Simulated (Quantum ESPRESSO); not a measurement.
# MnH2O2 (Pyrochroite): energy over the lowest, no spin polarisation against volume, fitted and tested on a withheld row

System: MnH2O2 (Pyrochroite), 1 Mn, 2 H and 2 O in the cell, space group P-3m1. From the study “MnH2O2 (Pyrochroite): magnetism against volume”.

Method: PBE with U = 4 eV on Mn d; plane waves with GBRV 1.5 PBE potentials (Quantum ESPRESSO 7.5). Settings shared by all rows: cutoff 544.23 eV, fermi-dirac occupations, smearing width 0.05 eV.

The table, with one value held back:

```csv
volume (factor),"energy over the lowest, no spin polarisation (meV an atom)"
0.92,838.75
0.96,836.47
1,846.22
1.04,?
1.08,892.77
```

Choose a law, fit it, and give the withheld energy over the lowest, no spin polarisation (volume = 1.04 factor).

**Law.** Energy against volume follows the Birch–Murnaghan form, which is a polynomial in the Eulerian strain: second order (which fixes B′ at 4), a parabola in t = (V/1)^(−2/3) − 1. In symbols, E = c0 + c1 t + c2 t², with energy over the lowest, no spin polarisation in meV an atom.

**Fit.** Least squares on 4 rows gives c0 = 846.196, c1 = -557.594 and c2 = 7472.69.

```csv
volume (factor),t,computed,fit,computed − fit
0.92,0.057162,838.75,838.740,0.010
0.96,0.027588,836.47,836.500,-0.030
1,0,846.22,846.196,0.024
1.08,-0.050013,892.77,892.775,-0.005
```

The slope vanishes at t = 0.03731, so the minimum lies at V = 1 × (1 + t)^(−3/2) = 0.9465. That is the minimum of this magnetic state alone.

Shape and fractional positions are held, so this modulus can lie above that of a cell free to relax.

**Prediction.** At volume = 1.04 factor, t = -0.025808, so the law predicts 865.564 meV an atom. The computed value is 865.44 meV an atom, 0.124 below the prediction. The row lies between fitted rows, so this is an interpolation.

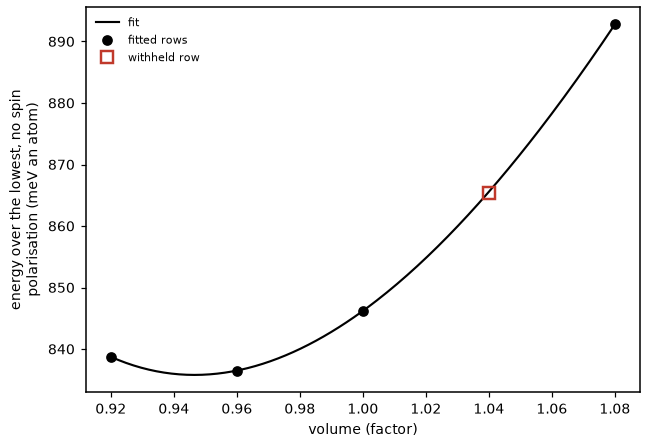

The rows, the fitted law and the withheld row.

Measured cost of this study's runs, whether or not they are used above (Quantum ESPRESSO's pw.x, SCF, MnH2O2, cutoff 544.2 eV), all on 2 MPI ranks of Intel Xeon 6975P-C (Granite Rapids), shared host:

| level | atoms | k-mesh | runs | wall time |
| --- | --- | --- | --- | --- |
| PBE+U, spin-polarised | 5 | 8×8×8 | 5 | 24 to 27 s each |
| PBE+U, spin-polarised | 10 | 8×4×8 | 5 | 2.5 to 2.7 min each |
| PBE+U | 5 | 8×8×8 | 5 | 12 to 16 s each |

[Logs and program files are shortened in this print: banners, set-up blocks, solver, clock and traceback lines can be left out without a mark of their own.]

[Logs are printed without paths, hosts, clocks, repeated set-up lines and the standing remarks that a program may print on its own settings, such as how far it seeks lower states.]

[Hosts, paths, dates, database ids (printed as entryN), source tags and the programs' standing remarks are cut or masked in the printed files.]

[Where a cell is said to come from a database of computed structures, the database is the Materials Project.]
